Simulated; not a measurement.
# KCl: stress in a strained cell

Aim: deform KCl (zz strain of -2 %) and compute stress, forces and field gradients with LAPW, PAW and all-electron datasets made for the crystal.

Method: DFT PBE, scalar-relativistic.

**1. The starting structure**

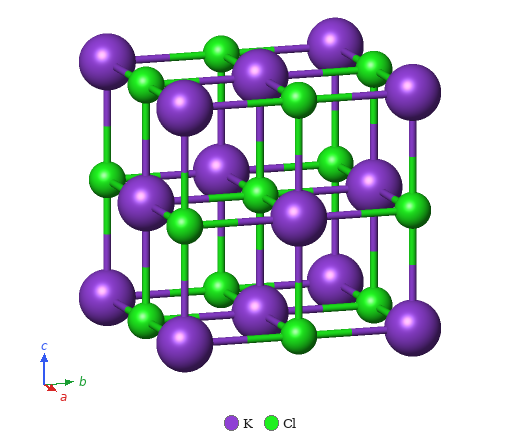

Start, viewed slightly off an axis; potassium purple, chlorine green. Atoms on the faces are drawn again on the opposite ones. The cell drawn here is the conventional one.

As a file:

```cif
data_structure
_symmetry_space_group_name_H-M 'P 1'
_symmetry_Int_Tables_number 1
_cell_length_a 4.4634
_cell_length_b 4.4634
_cell_length_c 4.4634
_cell_angle_alpha 60.000
_cell_angle_beta 60.000
_cell_angle_gamma 60.000
_cell_volume 62.88
loop_
_atom_site_label
_atom_site_type_symbol
_atom_site_fract_x
_atom_site_fract_y
_atom_site_fract_z
_atom_site_occupancy
K1 K 0.00000 0.00000 0.00000 1
Cl1 Cl 0.50000 0.50000 0.50000 1
```

Atoms are numbered in the order of the input: K1, Cl2.

**2. The deformed structure**

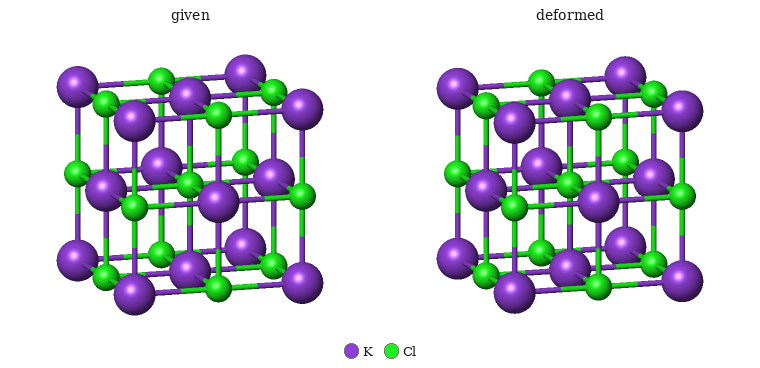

Given and deformed, at one scale.

Space group Fm-3m before, I4/mmm after.

**3. LAPW, all electrons**

The input, input.yaml:

```yaml
crystal:
  lattice:
    - [0.0, 3.1561, 3.092978]
    - [3.1561, 0.0, 3.092978]
    - [3.1561, 3.1561, 0.0]
  atoms:
    - { symbol: K, position: [0.0, 0.0, 0.0] }
    - { symbol: Cl, position: [0.5, 0.5, 0.5] }
kpoints:
  mp_grid: { grid: [7, 7, 7] }
  band_path:
    path:
      - [0.0, 0.0, 0.0]
      - [0.0, 0.5, 0.5]
      - [0.25, 0.75, 0.5]
      - [0.0, 0.5, 0.0]
      - [0.0, 0.0, 0.0]
      - [0.5, 0.5, 0.0]
      - [0.3801541025, 0.6198458975, 0.0]
      - [-0.3801541025, 0.3801541025, 0.0]
      - [0.0, 0.0, 0.0]
    npoints: 5
scf:
  occupations: { method: fermi_dirac, width: 0.03 }
hamiltonian:
  xc: pbe
  pseudopotentials: { kind: all_electron, lapw: { basis_error: 0.001 } }
output:
  forces: true
  stress: true
  eigenvalues: true
```

Command:

```bash
dft run input.yaml --threads 1 --pin off --max-ram 3072MiB --backend cpu --events-out ev --progress --plain --runs-dir out
```

Log, cut to the lines that bear on the results:

```text
LAPW: plane waves up to 6.157 Å⁻¹, error target 1.0e-3 eV per atom; small_component_spin mean_spin; Cl in spheres of 1.526 Å, 15 of its electrons in bands, Dirac shells []; K in spheres of 1.567 Å, 9 of its electrons in bands, Dirac shells []
[...]
Pseudopotentials: kind: all_electron
Pseudopotential: K, LAPW, valence charge 9, Koelling and Harmon's equation, gaussian nucleus
Pseudopotential: Cl, LAPW, valence charge 15, Koelling and Harmon's equation, gaussian nucleus
Functional definition: PBE
[...]
Crystal: 2 atoms, lattice volume = 61.618 Å³
Basis set: ecut = 144.43668346893554 eV, 259 PW (Γ), exchange–correlation at level 2
Bands: 16, of which v1, the nominal top of the filled ones, is band 12 counted from 1 (11 counted from 0)
Symmetry: 16 space group operations
Space group: I4/mmm (ITA 139), of the structure as read, at distance tolerance 3.9e-5 Å
k-points: 40 of 343
[...]
SCF iter   1: F=—  HF=-28946.864972 eV  |F-HF|=—  |Δ(HF+E_count)|=         —  Δρ=1.88e-2  dr2=5.09e-1  ethr=2.13e-3  ⟨swp⟩=2.1  Hψ=4281  notcnv=0
[...]
the basis was enlarged: its passes take 27.5 KiB over the memory plan, 1 of 1 planned eigensolver slots
[...]
SCF iter   6: F=-28946.581970 eV  HF=-28946.581970 eV  |F-HF|=1.02e-7  |Δ(HF+E_count)|=   3.85e-5  Δρ=6.04e-6  dr2=4.03e-8  ethr=1.06e-8  ⟨swp⟩=3.0  Hψ=2223  notcnv=0
[...]
the search or the solves at the SCF's close seem to have found levels that the self-consistency loop had missed (the run counts 1). By its estimate they hold under 1e-12 electrons; where the run keeps them, the occupations were computed again with them
NSCF: frozen V_eff on 41 k-points
SCF converged after 6 iterations
Free energy (F): -28946.581970 eV
[...]
E sigma→0 (E₀):  -28946.581970 eV
Fermi energy:    4.014888 eV
[...]
--- Forces (eV/Å), atoms counted from 1 ---
  atom   1  K     -0.00000000     0.00000000     0.00000000
  atom   2  Cl     0.00000000    -0.00000000     0.00000000
[...]
--- Stress (GPa, compression-positive) ---
        0.723935       0.000000       0.000000
        0.000000       0.723935       0.000000
        0.000000       0.000000       1.561959
  P = ⅓ Tr σ = 1.0033 GPa (10.033 kbar)
--- Band table (eV; the first three rows and the last of 40) ---
  k-point 0: bands = ["-241.7086", "-180.6189", "-180.6189", "-180.6176", "-25.7933", "-10.7585", "-9.2549", "-9.2547", "-9.2547", "1.3673", "1.3673", "1.3821", "6.5971", "9.6993", "9.6993", "9.8276"]
[...]
```

It took 4.4 s on 1 thread of Intel Xeon Platinum 8488C (Sapphire Rapids), shared host; peak memory 0.29 GiB.

Result: pressure 1.00 GPa; gap 5.22 eV, direct at Γ.

**4. Frozen-core PAW**

The input, input.yaml:

```yaml
crystal:
  lattice:
    - [0.0, 3.1561, 3.092978]
    - [3.1561, 0.0, 3.092978]
    - [3.1561, 3.1561, 0.0]
  atoms:
    - { symbol: K, position: [0.0, 0.0, 0.0] }
    - { symbol: Cl, position: [0.5, 0.5, 0.5] }
kpoints:
  mp_grid: { grid: [7, 7, 7] }
scf:
  occupations: { method: fermi_dirac, width: 0.03 }
hamiltonian:
  xc: pbe
  pseudopotentials: { kind: paw }
output:
  forces: true
  stress: true
  eigenvalues: true
  efg: { contact_densities: true }
```

Command:

```bash
dft run input.yaml --threads 1 --pin off --max-ram 3072MiB --backend cpu --events-out ev --progress --plain --runs-dir out
```

Log, cut to the lines that bear on the results:

```text
[...]
Pseudopotentials: kind: paw
Pseudopotential: K, paw, valence charge 9, recommended cutoff 420 eV (normal)
Pseudopotential: Cl, paw, valence charge 7, recommended cutoff 420 eV (normal)
Functional definition: PBE
[...]
Crystal: 2 atoms, lattice volume = 61.618 Å³
Basis set: ecut = 420 eV, 1235 PW (Γ), exchange–correlation on 60×60×60 points (8 copies of the dense FFT grid, shifted against one another)
Bands: 12, of which v1, the nominal top of the filled ones, is band 8 counted from 1 (7 counted from 0)
Symmetry: 16 space group operations
Space group: I4/mmm (ITA 139), of the structure as read, at distance tolerance 3.9e-5 Å
k-points: 40 of 343
[...]
SCF iter   1: F=—  HF=-2621.214449 eV  |F-HF|=—  |Δ(HF+E_count)|=         —  Δρ=1.93e-4  dr2=1.21e-5  ethr=1.77e-3  ⟨swp⟩=6.4  Hψ=3098  notcnv=0
[...]
Fermi energy:    3.570876 eV
[...]
--- Forces (eV/Å), atoms counted from 1 ---
  atom   1  K      0.00000000     0.00000000    -0.00000000
  atom   2  Cl     0.00000000     0.00000000    -0.00000000
[...]
--- Stress (GPa, compression-positive) ---
        0.723146       0.000000       0.000000
        0.000000       0.723146       0.000000
        0.000000       0.000000       1.561186
  P = ⅓ Tr σ = 1.0025 GPa (10.025 kbar)
--- PAW observables at the nuclei: V_zz in 10²¹ V/m², potentials from the cell's mean, atoms counted from 1 ---
  atom   1  K  V_zz =    -0.405890   η = 0.0000   by run symmetry: allowed
            electrostatic potential = -2062.591811 V   contact ρ = 34767.049859 e/Å³
  atom   2  Cl V_zz =    -0.221796   η = 0.0000   by run symmetry: allowed
            electrostatic potential = -1772.977234 V   contact ρ = 24093.187603 e/Å³
--- Band table (eV; the first three rows and the last of 40) ---
  k-point 0: bands = ["-26.2365", "-11.2024", "-9.6983", "-9.6980", "-9.6980", "0.9228", "0.9228", "0.9377", "6.1535", "9.2551", "9.2551", "9.3833"]
[...]
```

Run time: 2 s. Hardware: 1 thread of Intel Xeon Platinum 8488C (Sapphire Rapids), shared host; peak memory 0.39 GiB.

Result: pressure 1.00 GPa; gap on the k mesh 5.22 eV (an odd mesh misses the zone boundary); Vzz K1 -0.41 (η = 0.00), Cl2 -0.22 (η = 0.00) (10²¹ V/m²).

**5. Datasets made for this crystal**

input.yaml, as its differences from that of step 4:

```diff
@@ -14,3 +14,3 @@
   xc: pbe
-  pseudopotentials: { kind: paw }
+  pseudopotentials: { kind: all_electron, datasets: crystal }
 output:
```

Command:

```bash
dft run input.yaml --threads 1 --pin off --max-ram 3072MiB --backend cpu --events-out ev --progress --plain --runs-dir out
```

Log:

```text
hamiltonian.pseudopotentials.datasets: crystal makes datasets for this crystal and solves the spheres of its atoms anew in each pass: cutoff 220.0 eV, the density's 880.0 eV; for an error of 0.50 meV an atom under PBE, 1.0 meV for the cell; an energy difference from a run of another recipe may be off by several times the error for the cell, under r2SCAN by more, where some 0.1 meV an atom stays at smaller errors; Cl in spheres of 1.376 Å, 7 of its electrons in bands; K in spheres of 1.376 Å, 9 of its electrons in bands
Engine: dft
Pseudopotentials: kind: all_electron
Pseudopotential: K, paw, valence charge 9, recommended cutoff 220 eV (normal), Koelling and Harmon's equation, gaussian nucleus
Pseudopotential: Cl, paw, valence charge 7, recommended cutoff 220 eV (normal), Koelling and Harmon's equation, gaussian nucleus
Functional definition: PBE
  parameter kappa = 0.804
  parameter beta = 0.06672455060314922
  exchange = pbe_x(kappa = kappa, mu = beta*pi^2/3)
  correlation = pbe_c(beta = beta)
Crystal: 2 atoms, lattice volume = 61.618 Å³
Basis set: ecut = 220 eV, 459 PW (Γ), exchange–correlation on 48×48×48 points (8 copies of the dense FFT grid, shifted against one another)
Bands: 12, of which v1, the nominal top of the filled ones, is band 8 counted from 1 (7 counted from 0)
Symmetry: 16 space group operations
Space group: I4/mmm (ITA 139), of the structure as read, at distance tolerance 3.9e-5 Å
k-points: 40 of 343
Non-local potential: K, projectors of the file, l = 0: 2, l = 1: 2, l = 2: 2
Non-local potential: Cl, projectors of the file, l = 0: 1, l = 1: 1
PAW form: soft (Blöchl's): semilocal exchange-correlation on the pseudo side does not see the compensation charge
PAW one-centre angular grid: K, 110 points (default); XC on its mesh's 1971 points in the sphere
PAW one-centre angular grid: Cl, 110 points (default); XC on its mesh's 1981 points in the sphere
Initial density: superposition of atomic densities (neutral atoms: chi_scale 0, normalization atom)
Initial wavefunctions: pseudopotential atomic-orbital guess
Functional: x = pbe(κ = 0.804, μ = 0.2195149727645171), c = pbe(β = 0.06672455060314922)
iter 1 solved again at ethr=6.83e-3 eV; its pass at ethr=1.00e-1 eV (dr2=1.09e0 eV) is discarded
SCF iter   1: F=—  HF=-28946.879067 eV  |F-HF|=—  |Δ(HF+E_count)|=         —  Δρ=2.68e-2  dr2=1.08e0  ethr=6.83e-3  ⟨swp⟩=4.4  Hψ=2750  notcnv=0
preconditioner: auto → none  [insulator: Δε(μ)=5.921 eV  Ē_g=15.578 eV  σ=0.030 eV  W_gap=1.00  n_scr=14 (ndim 8)  ℏωp=17.7 eV  f_vac=0.000  D(μ)=0.00/eV (n_scr^D=0)  ε∞_Penn≈2.3]
iter 2 solved again at ethr=4.07e-4 eV; its pass at ethr=6.74e-3 eV (dr2=6.51e-2 eV) is discarded
SCF iter   2: F=—  HF=-28946.568768 eV  |F-HF|=—  |Δ(HF+E_count)|=   3.10e-1  Δρ=1.18e-2  dr2=6.51e-2  ethr=4.07e-4  ⟨swp⟩=2.6  Hψ=2477  notcnv=0  defer=22
SCF iter   3: F=—  HF=-28946.574110 eV  |F-HF|=—  |Δ(HF+E_count)|=   5.34e-3  Δρ=4.54e-3  dr2=1.26e-2  ethr=4.07e-4  ⟨swp⟩=3.4  Hψ=1092  notcnv=0  defer=5
SCF iter   4: F=—  HF=-28946.581972 eV  |F-HF|=—  |Δ(HF+E_count)|=   7.86e-3  Δρ=5.22e-4  dr2=2.78e-4  ethr=7.86e-5  ⟨swp⟩=4.5  Hψ=1270  notcnv=0  defer=13
SCF iter   5: F=—  HF=-28946.582664 eV  |F-HF|=—  |Δ(HF+E_count)|=   6.92e-4  Δρ=1.14e-4  dr2=6.36e-6  ethr=1.74e-6  ⟨swp⟩=3.4  Hψ=1310  notcnv=0  defer=11
SCF iter   6: F=—  HF=-28946.582553 eV  |F-HF|=—  |Δ(HF+E_count)|=   1.11e-4  Δρ=2.88e-5  dr2=5.33e-7  ethr=3.98e-8  ⟨swp⟩=3.0  Hψ=1129  notcnv=0  defer=1
SCF iter   7: F=-28946.582553 eV  HF=-28946.582553 eV  |F-HF|=1.97e-8  |Δ(HF+E_count)|=   1.02e-7  Δρ=4.15e-6  dr2=6.06e-9  ethr=3.33e-9  ⟨swp⟩=3.0  Hψ=923  notcnv=0  defer=1
SCF 1 converged in 7 iterations: F = -28946.582553 eV  dr2 = 6.06e-9
  Residual-converged pass: ⟨swp⟩=3.1  Hψ=1102  notcnv=0  max |occ|·‖R‖ = 4.5e-6 eV (tolerance 5.3e-6 eV)  dr2=6.14e-9  dr2_onsite=1.60e-8  max |Δocc| = 0.0e0
SCF converged after 7 iterations
Free energy (F): -28946.582553 eV
Harris-Foulkes:  -28946.582553 eV  (|F-HF|=1.97e-8)
Internal energy: -28946.582553 eV  (E = F + TS)
E sigma→0 (E₀):  -28946.582553 eV
Past the cutoff: the bands carry plane waves up to 1.75 times it, of which those up to 1.5 times it add -0.000082 eV an atom, each by itself; the spheres take 0.000088 eV an atom off the energy for waves past 1.75 times it
By the cutoff:   a pressure is off by up to 0.005 GPa (1.2 times the spheres' own share and the shells' term, over an atom's volume, and 0.004 GPa: a bound that held against runs at twice the plane waves)
Past the cutoffs: a stress includes 0.0005 GPa for waves and charges beyond them, in addition to the slope of what the spheres take
In the spheres:  the bands' charges fall short by 1.7e-6 e at most (sound up to 1e-3)
Fermi energy:    4.015218 eV
--- Per-component energies (eV) ---
  The terms above E_closure are by the made datasets' own strengths, without shells solved beside the bands.
--- Forces (eV/Å), atoms counted from 1 ---
  atom   1  K      0.00000000     0.00000000     0.00000000
  atom   2  Cl     0.00000000    -0.00000000     0.00000000
  max |Σ_I F_I| component: 6.31e-30 eV/Å
--- Stress (GPa, compression-positive) ---
        0.723730       0.000000       0.000000
        0.000000       0.723730      -0.000000
        0.000000       0.000000       1.561642
  P = ⅓ Tr σ = 1.0030 GPa (10.030 kbar)
--- PAW observables at the nuclei: V_zz in 10²¹ V/m², potentials from the cell's mean, atoms counted from 1 ---
  atom   1  K  V_zz =    -0.399087   η = 0.0000   by run symmetry: allowed
            electrostatic potential = -2062.565266 V   contact ρ = 34807.420026 e/Å³
  atom   2  Cl V_zz =    -0.219515   η = 0.0000   by run symmetry: allowed
            electrostatic potential = -1772.891102 V   contact ρ = 24118.025656 e/Å³
--- Band table (eV; the first three rows and the last of 40) ---
  k-point 0: bands = ["-25.7926", "-10.7583", "-9.2544", "-9.2541", "-9.2541", "1.3674", "1.3674", "1.3822", "6.5977", "9.6997"]
  k-point 1: bands = ["-25.7905", "-10.7986", "-9.2565", "-9.2555", "-9.2033", "1.1271", "1.3015", "1.3093", "7.0817", "9.6002"]
  k-point 2: bands = ["-25.7857", "-10.8813", "-9.2619", "-9.2583", "-9.0963", "0.6615", "1.1601", "1.1636", "8.1349", "9.5721"]
  k-point 39: bands = ["-25.7775", "-10.6905", "-9.3957", "-9.3096", "-9.2753", "0.7637", "1.0061", "1.1057", "8.1385", "10.1121"]
```

Wall time 3.1 s (1 thread of Intel Xeon Platinum 8488C (Sapphire Rapids), shared host); peak memory 0.41 GiB.

Result: pressure 1.00 GPa; gap on the k mesh 5.22 eV (an odd mesh misses the zone boundary); Vzz K1 -0.40 (η = 0.00), Cl2 -0.22 (η = 0.00) (10²¹ V/m²).

**6. Stress and forces compared**

Stress (GPa, compression positive):

```tsv
method	xx	yy	zz	yz	xz	xy
LAPW	0.72	0.72	1.56	0.00	0.00	0.00
PAW	0.72	0.72	1.56	0.00	0.00	0.00
crystal datasets	0.72	0.72	1.56	0.00	0.00	0.00
```

| method | pressure (GPa) | gap on the k mesh (eV) | Vzz K1 (10²¹ V/m²) | Vzz Cl2 (10²¹ V/m²) | SCF cycles, all passes |
| --- | --- | --- | --- | --- | --- |
| LAPW | 1.00 | 5.22 | – | – | 6 |
| PAW | 1.00 | 5.22 | -0.41 | -0.22 | 6 |
| crystal datasets | 1.00 | 5.22 | -0.40 | -0.22 | 7 |

**7. Results**

| quantity | value |
| --- | --- |
| pressure | LAPW 1.00, PAW 1.00, crystal datasets 1.00 GPa |
| largest shear or deviatoric stress (LAPW) | 0.56 GPa |

In words: The largest part of the stress beyond the pressure is 0.56 GPa in size, in the zz component; the atoms are carried along and not relaxed. No run of the undeformed cell stands beside it, so the pressure holds what the given cell had before the change. PAW: stress within 0.01 GPa of LAPW. Crystal datasets: stress within 0.01 GPa of LAPW.
